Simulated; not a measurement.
## Al₆CoN₆: molecular dynamics (part 1 of 3)

Al₆CoN₆ (slab, 13 atoms in the cell), computed with DFT PBEsol, scalar-relativistic, plane waves, PAW, PAW set soft_1, spin-polarised.

The structure derives from an entry of the Crystallography Open Database. The input holds or restrains some coordinates. It belongs to a series of runs on one base structure; here: dynamics from the last frame of the run before. Figures and captions count atoms from 1; the log counts them from 0 in places.

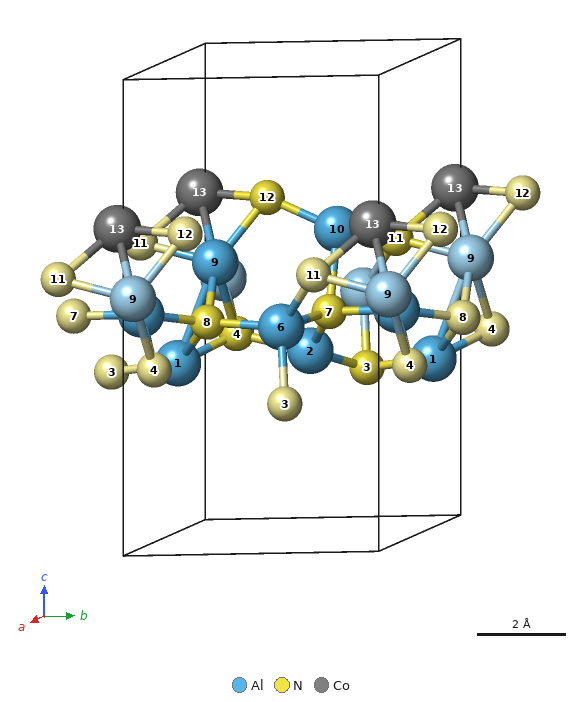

The structure as given in the input (ball-and-stick view of the cell of the calculation, with the vacuum cut short, seen slightly off an axis; neighbours outside the cell are drawn fainter; atoms are numbered from 1 in the order of the input). An atom can appear more than once, as a periodic image.

**Input**
```yaml
crystal:
  lattice:
    - [5.336449, 0.0, 0.0]
    - [-2.668224, 5.261568, 0.0]
    - [0.0, 0.0, 17.245167]
  atoms:
    - { symbol: Al, position: [0.3333333, 0.0, 0.0579873] }
    - { symbol: Al, position: [0.29415256, 0.50590512, 0.06967458] }
    - { symbol: "N", position: [0.09326129, 0.66293965, 0.03623027] }
    - { symbol: "N", position: [0.12908873, 0.16366274, 0.08691486] }
    - { symbol: Al, position: [0.79751528, 0.00553, 0.14680041] }
    - { symbol: Al, position: [0.87312279, 0.57807545, 0.12984454] }
    - { symbol: "N", position: [0.58907004, 0.67467016, 0.13611207] }
    - { symbol: "N", position: [0.63341936, 0.21191293, 0.12686946] }
    - { symbol: Al, position: [0.3349493, 0.14666111, 0.19315574] }
    - { symbol: Al, position: [0.3508523, 0.62905399, 0.23608348] }
    - { symbol: "N", position: [0.12736201, 0.78725058, 0.21138136] }
    - { symbol: "N", position: [0.20550052, 0.30843625, 0.2735204] }
    - { symbol: Co, position: [0.96166438, 0.96496237, 0.27061821], spin: 1.0 }
magnetization:
  spin_polarized: true
basis:
  ecutwfc: 420.0
kpoints:
  mp_grid: { grid: [2, 2, 1] }
hamiltonian:
  xc: pbesol
  pseudopotentials: { kind: paw, paw: { folder: soft_1 } }
scf:
  occupations: { method: fermi_dirac, width: 0.02 }
  lower_state_search: "off"
md:
  timestep: 1
  n_steps: 120
  ensemble: nvt_nose_hoover
  temperature: 450.0
  initial_velocities: maxwell_boltzmann
  seed: 555391
  nose_hoover: { tau: 200.0, chain_length: 3 }
  constraints: [{ sites: [0] }]
```

Launch command:
```bash
dft run input.yaml --threads 1 --pin off --max-ram 3072MiB --backend cpu --events-out ev --progress --plain --runs-dir out
```

**Output**
```
Warning: md: disabling space-group detection — thermal motion breaks the input geometry's symmetry, so no spatial operation reduces the k-mesh or symmetrises the density; time reversal is kept, so that k and −k are solved as one point where they differ and the mesh holds both, and exact exchange and, on two spinor components, a DFT+U term hold to it where the run has them: on two components no moment then forms, and a state that bears one, which a typed moment (crystal.atoms[].spin; refused beside efield: under a hybrid functional) reaches, can lie lower, under hf by electronvolts; crystal.symmetry.detect: false (a key that needs symmetry detection or time reversal refuses this as the deck is read) with time_reversal: false beside it drops time reversal too
Warning: [file] the record states the generating functional pbe (its physics header spells it `PBE`), which answers neither for hamiltonian.xc's functional nor for the pbesol family's — results may be inconsistent (PPs are generated against a specific XC)
Warning: [file] the record states the generating functional pbe (its physics header spells it `PBE`), which answers neither for hamiltonian.xc's functional nor for the pbesol family's — results may be inconsistent (PPs are generated against a specific XC)
Warning: [file] the record states the generating functional pbe (its physics header spells it `PBE`), which answers neither for hamiltonian.xc's functional nor for the pbesol family's — results may be inconsistent (PPs are generated against a specific XC)
Engine: dft, aarch64-unknown-linux-gnu
Pseudopotentials: kind: paw
Pseudopotential: Al, paw, valence charge 3, recommended cutoff 420 eV (normal), [file]
Pseudopotential: N, paw, valence charge 5, recommended cutoff 420 eV (normal), [file]
Pseudopotential: Co, paw, valence charge 17, recommended cutoff 420 eV (normal), [file]
Functional definition: PBEsol
  exchange = pbesol_x
  correlation = pbesol_c
Crystal: 13 atoms, lattice volume = 484.211 Å³
Basis set: ecut = 420 eV, 9405 PW (Γ), exchange–correlation on 72×80×240 points (8 copies of the dense FFT grid, shifted against one another)
Bands: 46, of which v1, the nominal top of the filled ones, is band 33 counted from 1 (32 counted from 0)
Symmetry: 1 space group operations
k-points: 4
Non-local potential: Al, projectors of the file, l = 0: 2, l = 1: 2, l = 2: 1
Non-local potential: N, projectors of the file, l = 0: 2, l = 1: 2, l = 2: 1
Non-local potential: Co, projectors of the file, l = 0: 3, l = 1: 2, l = 2: 3, l = 3: 1
PAW form: soft (Blöchl's): semilocal exchange-correlation on the pseudo side does not see the compensation charge
PAW frozen core: Al, regenerated for the run's functional, and the local potential with it (the file was generated under x = pbe(κ = 0.804, μ = 0.2195149727645171), c = pbe(β = 0.06672455060314922))
PAW frozen core: N, regenerated for the run's functional, and the local potential with it (the file was generated under x = pbe(κ = 0.804, μ = 0.2195149727645171), c = pbe(β = 0.06672455060314922))
PAW frozen core: Co, regenerated for the run's functional, and the local potential with it (the file was generated under x = pbe(κ = 0.804, μ = 0.2195149727645171), c = pbe(β = 0.06672455060314922))
PAW one-centre angular grid: Al, 110 points (default); XC on 64 Gauss nodes
PAW one-centre angular grid: N, 110 points (default); XC on 64 Gauss nodes
PAW one-centre angular grid: Co, 590 points (default); XC on 64 Gauss nodes
Initial density: superposition of atomic densities (neutral atoms: chi_scale 0, normalization atom)
Starting moments: Σ|m| = 1 μB on 1 of 13 sites
Initial wavefunctions: pseudopotential atomic-orbital guess
Functional: x = pbesol(κ = 0.804, μ = 0.12345679012345678), c = pbesol(β = 0.046)
SCF iter   1: F=—  HF=-10533.998381 eV  |F-HF|=—  |Δ(HF+E_count)|=         —  Δρ=4.94e-2 (↑4.94e-2 ↓4.94e-2)  dr2=6.45e1  dr2_m=1.92e-1  M=1.000 μB ∫|m|=1.173 μB  β_m=1.00  ethr=3.10e-3  ⟨swp⟩=9.0  Hψ=2090  notcnv=0  defer=11
preconditioner: auto → Resta (q_TF=auto, 1.952 Å⁻¹)  ε∞=2.2  [insulator: Δε(μ)=0.501 eV  Ē_g=11.870 eV  σ=0.020 eV  W_gap=1.00  n_scr=56 (ndim 8)  ℏωp=12.7 eV  f_vac=0.568  D(μ)=0.00/eV (n_scr^D=0)  ε∞_Penn≈2.2  vacuum switching on, ρ_ref=1.0e-2 e/Å³]
spin=Collinear: Resta preconditioning applied to the charge; magnetization (m = ρ↑ − ρ↓) channel mixes plain (no charge-response kernel on spin).
SCF iter   2: F=—  HF=-10519.762732 eV  |F-HF|=—  |Δ(HF+E_count)|=    1.42e1  Δρ=4.76e-2 (↑2.94e-2 ↓4.76e-2)  dr2=3.10e1  dr2_m=5.75e-1  M=1.500 μB ∫|m|=1.799 μB  β_m=1.00  ethr=3.10e-3  ⟨swp⟩=4.0  Hψ=1017  notcnv=0  defer=51
SCF iter   3: F=—  HF=-10522.484389 eV  |F-HF|=—  |Δ(HF+E_count)|=    2.72e0  Δρ=8.44e-2 (↑3.59e-2 ↓8.44e-2)  dr2=6.85e1  dr2_m=2.84e0  M=0.835 μB ∫|m|=0.921 μB  β_m=0.30  ethr=3.10e-3  ⟨swp⟩=4.0  Hψ=1019  notcnv=0  defer=51
SCF iter   4: F=—  HF=-10516.258160 eV  |F-HF|=—  |Δ(HF+E_count)|=    6.23e0  Δρ=1.49e-2 (↑1.14e-2 ↓1.49e-2)  dr2=3.14e0  dr2_m=5.34e-2  M=1.145 μB ∫|m|=1.328 μB  β_m=0.30  ethr=3.10e-3  ⟨swp⟩=3.1  Hψ=827  notcnv=0  defer=56
SCF iter   5: F=—  HF=-10515.979766 eV  |F-HF|=—  |Δ(HF+E_count)|=   2.78e-1  Δρ=1.65e-2 (↑5.32e-3 ↓1.65e-2)  dr2=1.87e0  dr2_m=1.95e-1  M=1.500 μB ∫|m|=1.735 μB  β_m=1.00  ethr=3.10e-3  ⟨swp⟩=2.1  Hψ=514  notcnv=0  defer=60
SCF iter   6: F=—  HF=-10515.822109 eV  |F-HF|=—  |Δ(HF+E_count)|=   1.58e-1  Δρ=2.13e-3 (↑2.13e-3 ↓1.80e-3)  dr2=5.02e-2  dr2_m=2.88e-3  M=1.500 μB ∫|m|=1.755 μB  β_m=0.30  ethr=2.88e-3  ⟨swp⟩=2.1  Hψ=483  notcnv=0  defer=57
SCF iter   7: F=—  HF=-10515.881171 eV  |F-HF|=—  |Δ(HF+E_count)|=   5.91e-2  Δρ=1.93e-3 (↑1.12e-3 ↓1.93e-3)  dr2=2.80e-2  dr2_m=4.99e-3  M=1.500 μB ∫|m|=1.794 μB  β_m=1.00  ethr=7.72e-5  ⟨swp⟩=3.1  Hψ=596  notcnv=0  defer=57
SCF iter   8: F=—  HF=-10515.904395 eV  |F-HF|=—  |Δ(HF+E_count)|=   2.32e-2  Δρ=7.74e-4 (↑4.05e-4 ↓7.74e-4)  dr2=2.55e-3  dr2_m=9.67e-4  M=1.500 μB ∫|m|=1.823 μB  β_m=1.00  ethr=4.31e-5  ⟨swp⟩=3.1  Hψ=570  notcnv=0  defer=57
SCF iter   9: F=—  HF=-10515.923105 eV  |F-HF|=—  |Δ(HF+E_count)|=   1.87e-2  Δρ=4.66e-4 (↑4.66e-4 ↓3.54e-4)  dr2=5.37e-4  dr2_m=6.43e-4  M=1.500 μB ∫|m|=1.844 μB  β_m=0.30  ethr=3.93e-6  ⟨swp⟩=2.0  Hψ=622  notcnv=0  defer=57
Mixer restart at iter 9: flushing history
spin-set hold released at iteration 9 (site moments contracting): the magnetisation degrees of freedom join the quasi-Newton model from the next iteration; the mixer history was flushed
SCF iter  10: F=—  HF=-10515.935505 eV  |F-HF|=—  |Δ(HF+E_count)|=   1.24e-2  Δρ=9.11e-4 (↑3.76e-4 ↓9.11e-4)  dr2=1.50e-3  dr2_m=1.79e-3  M=1.500 μB ∫|m|=1.862 μB  β_m=0.65  ethr=8.26e-7  ⟨swp⟩=2.1  Hψ=596  notcnv=0  defer=57
SCF iter  11: F=—  HF=-10515.964226 eV  |F-HF|=—  |Δ(HF+E_count)|=   2.87e-2  Δρ=3.33e-3 (↑3.27e-3 ↓3.33e-3)  dr2=2.01e-1  dr2_m=3.38e-4  M=1.500 μB ∫|m|=1.866 μB  β_m=0.18  ethr=8.26e-7  ⟨swp⟩=4.1  Hψ=873  notcnv=0  defer=57  recentre
SCF iter  12: F=—  HF=-10515.946012 eV  |F-HF|=—  |Δ(HF+E_count)|=   1.82e-2  Δρ=8.26e-4 (↑4.99e-4 ↓8.26e-4)  dr2=5.99e-4  dr2_m=1.91e-3  M=1.500 μB ∫|m|=1.886 μB  β_m=0.45  ethr=8.26e-7  ⟨swp⟩=3.8  Hψ=878  notcnv=0  defer=59
SCF iter  13: F=—  HF=-10515.951435 eV  |F-HF|=—  |Δ(HF+E_count)|=   5.42e-3  Δρ=2.77e-4 (↑2.53e-4 ↓2.77e-4)  dr2=1.36e-3  dr2_m=1.35e-4  M=1.500 μB ∫|m|=1.941 μB  β_m=0.39  ethr=8.26e-7  ⟨swp⟩=3.0  Hψ=677  notcnv=0  defer=59
SCF iter  14: F=—  HF=-10515.951352 eV  |F-HF|=—  |Δ(HF+E_count)|=   8.36e-5  Δρ=1.24e-4 (↑8.17e-5 ↓1.24e-4)  dr2=4.88e-5  dr2_m=3.80e-5  M=1.500 μB ∫|m|=1.943 μB  β_m=0.42  ethr=8.26e-7  ⟨swp⟩=2.0  Hψ=498  notcnv=0  defer=59
SCF iter  15: F=—  HF=-10515.951371 eV  |F-HF|=—  |Δ(HF+E_count)|=   1.89e-5  Δρ=4.70e-5 (↑4.52e-5 ↓4.70e-5)  dr2=6.64e-6  dr2_m=7.19e-6  M=1.500 μB ∫|m|=1.946 μB  β_m=0.63  ethr=7.50e-8  ⟨swp⟩=2.0  Hψ=534  notcnv=0  defer=59
SCF iter  16: F=—  HF=-10515.951393 eV  |F-HF|=—  |Δ(HF+E_count)|=   2.26e-5  Δρ=3.46e-5 (↑2.42e-5 ↓3.46e-5)  dr2=1.22e-5  dr2_m=1.89e-6  M=1.500 μB ∫|m|=1.949 μB  β_m=0.61  ethr=1.02e-8  ⟨swp⟩=3.0  Hψ=637  notcnv=0  defer=59
SCF iter  17: F=—  HF=-10515.951397 eV  |F-HF|=—  |Δ(HF+E_count)|=   3.86e-6  Δρ=1.53e-5 (↑1.03e-5 ↓1.53e-5)  dr2=1.95e-6  dr2_m=3.71e-7  M=1.500 μB ∫|m|=1.951 μB  β_m=0.69  ethr=1.02e-8  ⟨swp⟩=2.0  Hψ=524  notcnv=0  defer=59
SCF iter  18: F=—  HF=-10515.951398 eV  |F-HF|=—  |Δ(HF+E_count)|=   1.47e-6  Δρ=7.98e-6 (↑5.99e-6 ↓7.98e-6)  dr2=7.68e-7  dr2_m=4.90e-8  M=1.500 μB ∫|m|=1.952 μB  β_m=0.65  ethr=3.00e-9  ⟨swp⟩=2.8  Hψ=680  notcnv=0  defer=59
SCF iter  19: F=—  HF=-10515.951399 eV  |F-HF|=—  |Δ(HF+E_count)|=   2.16e-7  Δρ=1.59e-5 (↑9.84e-6 ↓1.59e-5)  dr2=2.91e-6  dr2_m=7.47e-8  M=1.500 μB ∫|m|=1.952 μB  β_m=0.48  ethr=1.18e-9  ⟨swp⟩=2.0  Hψ=547  notcnv=0  defer=59  recentre
iter 20 did not close the SCF: its close was put off for a magnetic moment that had not settled (scf_convergence_deferred on its scf_iter line)
SCF iter  20: F=-10515.951398 eV  HF=-10515.951398 eV  |F-HF|=4.15e-8  |Δ(HF+E_count)|=   2.07e-7  Δρ=3.39e-6 (↑1.70e-6 ↓3.39e-6)  dr2=7.08e-8  dr2_m=1.35e-8  M=1.500 μB ∫|m|=1.952 μB  β_m=0.66  ethr=1.54e-10  ⟨swp⟩=3.0  Hψ=1345  notcnv=0
SCF iter  21: F=-10515.951398 eV  HF=-10515.951398 eV  |F-HF|=1.58e-9  |Δ(HF+E_count)|=   2.07e-8  Δρ=8.08e-7 (↑5.14e-7 ↓8.08e-7)  dr2=2.06e-9  dr2_m=1.35e-9  M=1.500 μB ∫|m|=1.952 μB  ethr=1.09e-10  ⟨swp⟩=2.1  Hψ=995  notcnv=0
SCF 1 converged in 21 iterations: F = -10515.951398 eV  dr2 = 2.06e-9
  greatest PAW one-centre occupation: 1.002 electrons in one spin orbital (limit 2), on the Co atom at site 12 (counted from 0), in its partial waves of l = 1
[...]
md step     0: t =     0.00 fs  T =   450.0 K  F+E_penalty+E_count = -10515.95139850 eV  E_kin = 0.698004 eV  conserved = -10515.25339450 eV  (21 SCF iters)
Initial density: handed on by an earlier stage of this run
Starting moments: Σ|m| = 1 μB on 1 of 13 sites; this step starts from the density that it was given
Initial wavefunctions: those handed on with the density
preconditioner: auto → Resta (q_TF=auto, 1.952 Å⁻¹)  ε∞=2.7  [insulator: Δε(μ)=0.078 eV  Ē_g=9.718 eV  σ=0.020 eV  W_gap=0.75  n_scr=56 (ndim 8)  ℏωp=12.7 eV  f_vac=0.602  D(μ)=2.73/eV (n_scr^D=4)  ε∞_Penn≈2.7  vacuum switching on, ρ_ref=6.8e-3 e/Å³]
spin=Collinear: Resta preconditioning applied to the charge; magnetization (m = ρ↑ − ρ↓) channel mixes plain (no charge-response kernel on spin).
md step     1: t =     1.00 fs  T =   446.6 K  F+E_penalty+E_count = -10515.94612182 eV  E_kin = 0.692712 eV  conserved = -10515.25341025 eV  (10 SCF iters)
[... from here on the SCF iterations and repeated set-up lines of each step are left out, up to the last step ...]
md step     2: t =     2.00 fs  T =   442.3 K  F+E_penalty+E_count = -10515.93941475 eV  E_kin = 0.686001 eV  conserved = -10515.25341447 eV  (10 SCF iters)
md step     3: t =     3.00 fs  T =   437.0 K  F+E_penalty+E_count = -10515.93122056 eV  E_kin = 0.677817 eV  conserved = -10515.25340450 eV  (9 SCF iters)
md step     4: t =     4.00 fs  T =   430.9 K  F+E_penalty+E_count = -10515.92168905 eV  E_kin = 0.668312 eV  conserved = -10515.25338009 eV  (9 SCF iters)
md step     5: t =     5.00 fs  T =   424.1 K  F+E_penalty+E_count = -10515.91118144 eV  E_kin = 0.657843 eV  conserved = -10515.25334442 eV  (9 SCF iters)
md step     6: t =     6.00 fs  T =   417.1 K  F+E_penalty+E_count = -10515.90022395 eV  E_kin = 0.646932 eV  conserved = -10515.25330327 eV  (9 SCF iters)
md step     7: t =     7.00 fs  T =   410.1 K  F+E_penalty+E_count = -10515.88941782 eV  E_kin = 0.636173 eV  conserved = -10515.25326396 eV  (9 SCF iters)
md step     8: t =     8.00 fs  T =   403.7 K  F+E_penalty+E_count = -10515.87932777 eV  E_kin = 0.626123 eV  conserved = -10515.25323340 eV  (9 SCF iters)
md step     9: t =     9.00 fs  T =   397.9 K  F+E_penalty+E_count = -10515.87037699 eV  E_kin = 0.617202 eV  conserved = -10515.25321698 eV  (9 SCF iters)
md step    10: t =    10.00 fs  T =   393.0 K  F+E_penalty+E_count = -10515.86277570 eV  E_kin = 0.609618 eV  conserved = -10515.25321624 eV  (9 SCF iters)
md step    11: t =    11.00 fs  T =   389.0 K  F+E_penalty+E_count = -10515.85650039 eV  E_kin = 0.603349 eV  conserved = -10515.25323011 eV  (9 SCF iters)
md step    12: t =    12.00 fs  T =   385.6 K  F+E_penalty+E_count = -10515.85132922 eV  E_kin = 0.598177 eV  conserved = -10515.25325402 eV  (9 SCF iters)
md step    13: t =    13.00 fs  T =   382.8 K  F+E_penalty+E_count = -10515.84692244 eV  E_kin = 0.593774 eV  conserved = -10515.25327882 eV  (9 SCF iters)
md step    14: t =    14.00 fs  T =   380.2 K  F+E_penalty+E_count = -10515.84292539 eV  E_kin = 0.589792 eV  conserved = -10515.25329623 eV  (9 SCF iters)
md step    15: t =    15.00 fs  T =   377.8 K  F+E_penalty+E_count = -10515.83906942 eV  E_kin = 0.585967 eV  conserved = -10515.25330191 eV  (9 SCF iters)
md step    16: t =    16.00 fs  T =   375.3 K  F+E_penalty+E_count = -10515.83524366 eV  E_kin = 0.582188 eV  conserved = -10515.25329561 eV  (9 SCF iters)
md step    17: t =    17.00 fs  T =   373.0 K  F+E_penalty+E_count = -10515.83152117 eV  E_kin = 0.578528 eV  conserved = -10515.25327949 eV  (9 SCF iters)
md step    18: t =    18.00 fs  T =   370.8 K  F+E_penalty+E_count = -10515.82813228 eV  E_kin = 0.575211 eV  conserved = -10515.25325779 eV  (9 SCF iters)
md step    19: t =    19.00 fs  T =   369.1 K  F+E_penalty+E_count = -10515.82539120 eV  E_kin = 0.572546 eV  conserved = -10515.25323679 eV  (9 SCF iters)
md step    20: t =    20.00 fs  T =   368.0 K  F+E_penalty+E_count = -10515.82359245 eV  E_kin = 0.570819 eV  conserved = -10515.25322454 eV  (9 SCF iters)
md step    21: t =    21.00 fs  T =   367.6 K  F+E_penalty+E_count = -10515.82290046 eV  E_kin = 0.570189 eV  conserved = -10515.25322783 eV  (9 SCF iters)
md step    22: t =    22.00 fs  T =   367.9 K  F+E_penalty+E_count = -10515.82325811 eV  E_kin = 0.570595 eV  conserved = -10515.25325015 eV  (9 SCF iters)
md step    23: t =    23.00 fs  T =   368.6 K  F+E_penalty+E_count = -10515.82433543 eV  E_kin = 0.571708 eV  conserved = -10515.25329068 eV  (9 SCF iters)
md step    24: t =    24.00 fs  T =   369.4 K  F+E_penalty+E_count = -10515.82553306 eV  E_kin = 0.572932 eV  conserved = -10515.25334533 eV  (9 SCF iters)
```

Time and hardware: the PBEsol dynamics run behind this (13 atoms in its input) took 25 min on one thread of Arm Neoverse V1, with a peak memory of 0.89 GiB. The host was shared with other jobs. The program was a development build.
